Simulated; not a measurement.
# Nb_Si in Si₃N₄: formation energy and charge states

Nb on a Si site (Nb_Si) in Si₃N₄ (P6₃/m), in a supercell of 126 atoms, by PBEsol. Formation energies are given with chemical potentials of the pure elements. For Si that is the Si-rich limit. Other conditions shift all charge states alike, by an amount that depends on the compounds of Nb too. Each straight piece belongs to one charge state, whose charge is the slope; dots mark the transition levels.

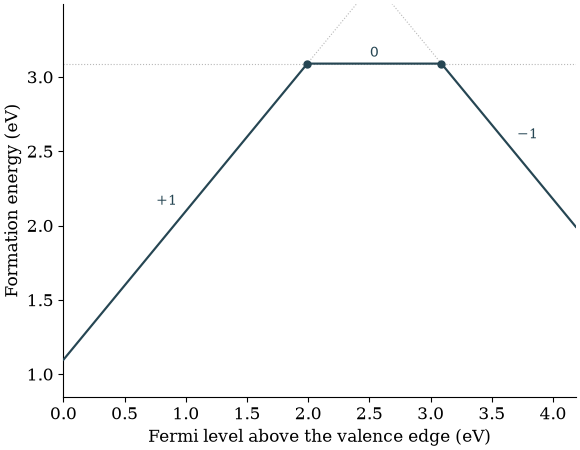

**Which charge state is the lowest with the Fermi level 3.3 eV above the valence edge, and what does the defect cost there?** −1, at 2.88 eV.

**Where is the level ε(0/−1)?** 3.09 eV above the valence edge, which is 1.10 eV below the conduction edge.

Charge states from +1 to −1 were run. Charged states carry corrections for the periodic images and the potential's zero, of up to 0.37 eV. PBEsol gives a gap of 4.19 eV, probably less than the measured one, and it can misplace deep levels by an eV or more. Nb is taken from the pure element. If one of its compounds is more stable under these conditions, the defect costs more, by the same amount in every charge state.

Unless a measurement is named, the values are calculated.

Measured cost of this study's runs, whether or not they are used above, all on 4 threads of Arm Neoverse V1, shared host:

| run | level | formula | atoms | charge | k-mesh | cutoff | runs | wall time |
| --- | --- | --- | --- | --- | --- | --- | --- | --- |
| relaxation of atoms | PBEsol | NbSi53N72 | 126 | -1 | 1×1×1 | 420 eV | 1 | 6.2 min |
| relaxation of atoms | PBEsol, spin-polarised | NbSi53N72 | 126 | -1 | 1×1×1 | 420 eV | 1 | 8.6 min |
| relaxation of atoms | PBEsol, spin-polarised | NbSi53N72 | 126 | 0 | 1×1×1 | 420 eV | 1 | 7.1 min |
| relaxation of atoms | PBEsol | NbSi53N72 | 126 | +1 | 1×1×1 | 420 eV | 1 | 3.2 min |
| relaxation of atoms | PBEsol | Si3N4 | 42 | 0 | 1×1×3 | 420 eV | 1 | 12 s |
| SCF and bands | PBEsol | Si3N4 | 14 | 0 | 4×4×9 | 420 eV | 2 | 12 to 13 s each |
| SCF, from a saved state | PBEsol | NbSi53N72 | 126 | -1 | 2×2×2 | 420 eV | 1 | 3.8 min |
| SCF, from a saved state | PBEsol, spin-polarised | NbSi53N72 | 126 | 0 | 2×2×2 | 420 eV | 3 | 9.1 to 9.3 min each |
| SCF and fields at the nuclei, from a saved state | PBEsol, spin-polarised | NbSi53N72 | 126 | -1 | 2×2×2 | 420 eV | 1 | 8.5 min |
| SCF and fields at the nuclei, from a saved state | PBEsol, spin-polarised | NbSi53N72 | 126 | 0 | 2×2×2 | 420 eV | 1 | 8.9 min |
| SCF, from a saved state | PBEsol | NbSi53N72 | 126 | +1 | 2×2×2 | 420 eV | 1 | 3.4 min |
| SCF | PBEsol | Si3N4 | 42 | 0 | 2×2×6 | 420 eV | 1 | 19 s |
| place-levels (post-processing) | PBEsol | NbSi53N72 | 126 | 0 | – | – | 1 | 0.8 s |

Each time is that of one step. Some steps read the files of earlier runs, which need not all be listed here.
